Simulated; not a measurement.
# C2H7BClN: single points with varied inputs, part 2 of 2

Gaussian basis; the settings change from run to run. Earlier steps stand in the parts before.

**7. B3LYP5/pcseg-2**

This run has density fitting with def2-universal-jkfit, high accuracy.

in.yaml

```yaml
crystal:
  periodic: [false, false, false]
  atoms:
    - {symbol: C, position_ang: [-1.645908, 0.182586, -0.267950]}
    - {symbol: C, position_ang: [-0.252581, -0.328341, -0.633668]}
    - {symbol: B, position_ang: [0.910510, 0.330279, 0.187466]}
    - {symbol: N, position_ang: [1.852828, -0.394458, 0.905731]}
    - {symbol: Cl, position_ang: [1.066462, 2.109824, 0.213698]}
    - {symbol: H, position_ang: [-2.415661, -0.277927, -0.891359]}
    - {symbol: H, position_ang: [-1.889256, -0.037536, 0.774727]}
    - {symbol: H, position_ang: [-1.711931, 1.264652, -0.397272]}
    - {symbol: H, position_ang: [-0.065305, -0.122495, -1.695327]}
    - {symbol: H, position_ang: [-0.213888, -1.418596, -0.527529]}
    - {symbol: H, position_ang: [2.603567, 0.035743, 1.418000]}
    - {symbol: H, position_ang: [1.838063, -1.398732, 0.947683]}
basis:
  gaussian: {orbitals: pcseg-2, fitting: {mean_field: def2-universal-jkfit}}
hamiltonian: {xc: {name: B3LYP5}}
accuracy: high
output: {forces: true}
```

Run with:

```
$ dft run in.yaml --threads 4 --pin off --events-out ev --progress --plain --max-ram 10444MiB
```

The log of the run (excerpt; [...] marks lines left out):

```text
Functional definition: B3LYP5
  name "B3LYP5"
  cite "Stephens, Devlin, Chabalowski & Frisch, J. Phys. Chem. 98, 11623 (1994) doi:10.1021/j100096a001"
  cite "Becke, Phys. Rev. A 38, 3098 (1988) doi:10.1103/PhysRevA.38.3098"
  cite "Lee, Yang & Parr, Phys. Rev. B 37, 785 (1988) doi:10.1103/PhysRevB.37.785"
  cite "Vosko, Wilk & Nusair, Can. J. Phys. 58, 1200 (1980) doi:10.1139/p80-159"
[...]
556 factors; integrals over basis functions are off by at most 1.0e0 eV
[...]
mean field -16878.35072950 eV, -620.2679487519 hartree, gradient 3.5e-8 eV, S^2 0.000000; 0 other end points of the search recorded, 0 dependent functions left out
[...]
reference -16878.35077621 eV, -620.2679504687 hartree; 24, 24 occupied and 228, 228 virtual orbitals, 556 factors
Total energy: -16878.35077621 eV, -620.2679504687 hartree
[...]
Atom 2 at     0.910510     0.330279     0.187466 Å, force    -0.005383    -0.154658    -0.018146 eV/Å
Atom 3 at     1.852828    -0.394458     0.905731 Å, force     0.057820    -0.057382     0.042458 eV/Å
Atom 4 at     1.066462     2.109824     0.213698 Å, force     0.049234     0.305252     0.006263 eV/Å
Atom 5 at    -2.415661    -0.277927    -0.891359 Å, force     0.019169     0.023977     0.033638 eV/Å
Atom 6 at    -1.889256    -0.037536     0.774727 Å, force    -0.007987     0.008922    -0.044455 eV/Å
Atom 7 at    -1.711931     1.264652    -0.397272 Å, force    -0.023181    -0.063180     0.004562 eV/Å
Atom 8 at    -0.065305    -0.122495    -1.695327 Å, force    -0.017250    -0.025620     0.032044 eV/Å
Atom 9 at    -0.213888    -1.418596    -0.527529 Å, force    -0.007671     0.038083    -0.015639 eV/Å
Atom 10 at     2.603567     0.035743     1.418000 Å, force     0.018846    -0.021779     0.014889 eV/Å
Atom 11 at     1.838063    -1.398732     0.947683 Å, force     0.022124    -0.013749     0.016536 eV/Å
Dipole moment:     0.151388    -0.499537     0.124403 e Å
```

It took 1.7 s on 4 threads of AMD EPYC 9R45, shared host; peak memory 0.44 GiB.

Largest force 0.309 eV/Å, dipole 2.58 D.

**8. PBE0/def2-TZVPP**

This run has D3(BJ) dispersion.

in.yaml: that of step 7 with these lines changed.

```diff
@@ -16,5 +16,3 @@
 basis:
-  gaussian: {orbitals: pcseg-2, fitting: {mean_field: def2-universal-jkfit}}
-hamiltonian: {xc: {name: B3LYP5}}
-accuracy: high
-output: {forces: true}
+  gaussian: {orbitals: def2-TZVPP}
+hamiltonian: {xc: {name: PBE0}, dispersion: d3bj}
```

Launched as before.

The log of the run:

```text
Functional definition: PBE0
  name "PBE0"
  cite "Adamo & Barone, J. Chem. Phys. 110, 6158 (1999) doi:10.1063/1.478522"
  cite "Perdew, Burke & Ernzerhof, Phys. Rev. Lett. 77, 3865 (1996) doi:10.1103/PhysRevLett.77.3865"
  parent pbe
  parameter a = 0.25
  parameter kappa = 0.804
  parameter beta = 0.06672455060314922
  exchange = (1 - a)*pbe_x(kappa = kappa, mu = beta*pi^2/3) + a*exact_x
  correlation = pbe_c(beta = beta)
1422 factors; their error is unknown
mean field evaluation 1: about -16860.6971 eV, gradient 7.6e1 eV
mean field evaluation 2: about -16852.3740 eV, gradient 9.3e1 eV
mean field evaluation 4: about -16872.6221 eV, gradient 4.9e0 eV
mean field evaluation 8: about -16872.6767 eV, gradient 6.6e-2 eV
mean field evaluation 16: about -16872.7029 eV, gradient 6.4e-5 eV
mean field -16872.70292511 eV, -620.0603957690 hartree, gradient 6.4e-5 eV, S^2 0.000000; 0 other end points of the search recorded, 0 dependent functions left out
reference -16872.70295843 eV, -620.0603969936 hartree; 24, 24 occupied and 240, 240 virtual orbitals, 1422 factors
Total energy: -16872.92113550 eV, -620.0684148529 hartree
```

It took 0.95 s on 4 threads of AMD EPYC 9R45, shared host; peak memory 0.54 GiB.

**9. wB97M-V/cc-pVDZ**

in.yaml: that of step 8 with these lines changed.

```diff
@@ -16,3 +16,4 @@
 basis:
-  gaussian: {orbitals: def2-TZVPP}
-hamiltonian: {xc: {name: PBE0}, dispersion: d3bj}
+  gaussian: {orbitals: cc-pVDZ}
+hamiltonian: {xc: {name: wB97M-V}}
+output: {forces: true}
```

The command is unchanged.

The log of the run (excerpt; [...] marks lines left out):

```text
Functional definition: wB97M-V
  name "wB97M-V"
  cite "Mardirossian & Head-Gordon, J. Chem. Phys. 144, 214110 (2016) doi:10.1063/1.4952647"
  cite "Becke, J. Chem. Phys. 107, 8554 (1997) doi:10.1063/1.475007"
  cite "Vydrov & Van Voorhis, J. Chem. Phys. 133, 244103 (2010) doi:10.1063/1.3521275"
  # Of w^i u^j: cxij and so on, Table III.
[...]
  gx(w, u) = 1 - cx + cx01*u + cx10*w
  gss(w, u) = css00 + css04*u^4 + css10*w + css20*w^2 + css43*w^4*u^3
  gos(w, u) = cos00 + cos10*w + (cos20 + cos21*u)*w^2 + (cos60 + cos61*u)*w^6
[...]
      + integral(e_c_pw_mod_opposite_spin*gos(b97_w_opposite, b97_u_opposite)) + vv10(b, c)
1025 factors; integrals over basis functions are off by at most 1.3e-3 eV
333 factors; integrals over basis functions are off by at most 5.8e-6 eV
[...]
Atom 2 at     0.910510     0.330279     0.187466 Å, force    -0.035570    -0.202800    -0.033005 eV/Å
Atom 3 at     1.852828    -0.394458     0.905731 Å, force    -0.091094     0.064539    -0.067185 eV/Å
Atom 4 at     1.066462     2.109824     0.213698 Å, force     0.024502     0.378880     0.007555 eV/Å
Atom 5 at    -2.415661    -0.277927    -0.891359 Å, force    -0.198786    -0.099089    -0.140953 eV/Å
Atom 6 at    -1.889256    -0.037536     0.774727 Å, force    -0.072611    -0.050756     0.266059 eV/Å
Atom 7 at    -1.711931     1.264652    -0.397272 Å, force    -0.022742     0.277719    -0.029144 eV/Å
Atom 8 at    -0.065305    -0.122495    -1.695327 Å, force     0.059724     0.050740    -0.249850 eV/Å
Atom 9 at    -0.213888    -1.418596    -0.527529 Å, force     0.021266    -0.266442     0.023623 eV/Å
Atom 10 at     2.603567     0.035743     1.418000 Å, force     0.227102     0.141830     0.155908 eV/Å
Atom 11 at     1.838063    -1.398732     0.947683 Å, force    -0.010439    -0.311649     0.010418 eV/Å
Dipole moment:     0.185964    -0.517638     0.149195 e Å
```

Run time: 1.8 s. Hardware: 4 threads of AMD EPYC 9R45, shared host; peak memory 0.34 GiB.

Largest force 0.380 eV/Å, dipole 2.74 D.

**10. r2SCAN0/aug-cc-pVTZ**

This run has unrestricted orbitals, a grid of angular degree 11, finite nuclei, D3(BJ) dispersion.

in.yaml: that of step 9 with these lines changed.

```diff
@@ -16,4 +16,4 @@
 basis:
-  gaussian: {orbitals: cc-pVDZ}
-hamiltonian: {xc: {name: wB97M-V}}
-output: {forces: true}
+  gaussian: {orbitals: aug-cc-pVTZ, final_grid: {core_spheres: 5, valence_spheres: 4, degree: 11}, nuclear_model: gaussian}
+magnetization: {spin_polarized: true, initial_magnetization: 0}
+hamiltonian: {xc: {name: r2SCAN0}, dispersion: d3bj}
```

Launched as before.

The log of the run (excerpt; [...] marks lines left out):

```text
Warning: the engine holds no damping parameters fitted to this dispersion correction and functional, so the run takes those fitted to r2scan0 beside the three-body term, which d3bj leaves out (hamiltonian.dispersion, under Limitations)
Functional definition: r2SCAN0
  name "r2SCAN0"
  cite "Bursch, Neugebauer, Ehlert & Grimme, J. Chem. Phys. 156, 134105 (2022) doi:10.1063/5.0086040"
  cite "Furness, Kaplan, Ning, Perdew & Sun, J. Phys. Chem. Lett. 11, 8208 (2020) doi:10.1021/acs.jpclett.0c02405"
  cite "Furness, Kaplan, Ning, Perdew & Sun, J. Phys. Chem. Lett. 11, 9248 (2020) doi:10.1021/acs.jpclett.0c03077"
  parent r2scan
[...]
1658 factors; their error is unknown
[...]
mean field -16878.42704097 eV, -620.2707531468 hartree, gradient 2.0e-5 eV, S^2 0.000000; 0 other end points of the search recorded, 0 dependent functions left out
reference -16878.42705957 eV, -620.2707538303 hartree; 24, 24 occupied and 371, 371 virtual orbitals, 1658 factors
Total energy: -16878.50929596 eV, -620.2737759621 hartree
```

It took 4.6 s on 4 threads of AMD EPYC 9R45, shared host; peak memory 1.9 GiB.

⟨S²⟩ 0.000.

**11. All runs side by side**

```
              level  charge  multiplicity  geometry  functions  energy (eV)    time
   BLYP/aug-pcseg-2      -1             2   relaxed        395   -16880.028    37 s
  B3LYP/aug-pcseg-2      -1             2    scaled        395   -16882.510   8.5 s
     r2SCANh/6-31G*       1             2   relaxed         93   -16865.506   5.5 s
      SVWN5/cc-pVTZ       0             1   relaxed        252   -16801.507     6 s
      CCSD/def2-SVP       0             1    shaken        109   -16836.659   1.2 s
     B3LYP5/pcseg-2       0             1   relaxed        252   -16878.351   1.7 s
    PBE0/def2-TZVPP       0             1   relaxed        264   -16872.921  0.95 s
    wB97M-V/cc-pVDZ       0             1   relaxed        109   -16877.441   1.8 s
r2SCAN0/aug-cc-pVTZ       0             1   relaxed        395   -16878.509   4.6 s
```

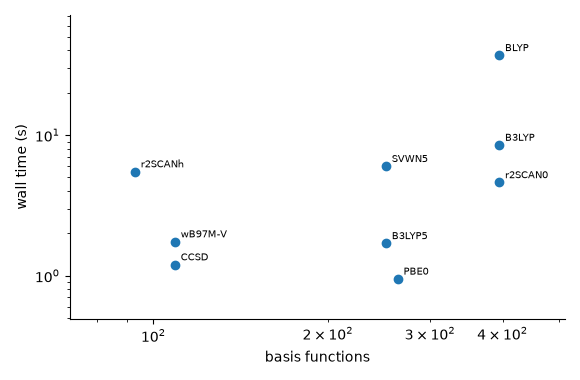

Wall time against the number of basis functions (shared host).

**12. Outcome**

The summary covers parts 1 to 2.

```
                                         quantity                    value
                                             runs                        9
                                         quickest  PBE0/def2-TZVPP, 0.95 s
                                          slowest   BLYP/aug-pcseg-2, 37 s
spread of total energies, same state and geometry                  77.0 eV
                  dipole, same state and geometry           2.58 to 2.74 D
```

**Reading.** Run time spans a factor of 39, from PBE0/def2-TZVPP to BLYP/aug-pcseg-2. The jobs differ in tasks and options as well as level. Total energies at one charge and spin differ by 77 eV between levels, so only differences within one level mean anything. At the PBE0-D4/def2-TZVP geometry and in the same state, the sound runs without point charges leave forces up to 0.66 eV/Å (SVWN5/cc-pVTZ). At that geometry and state the dipole changes by 6 % between the lowest and highest value.
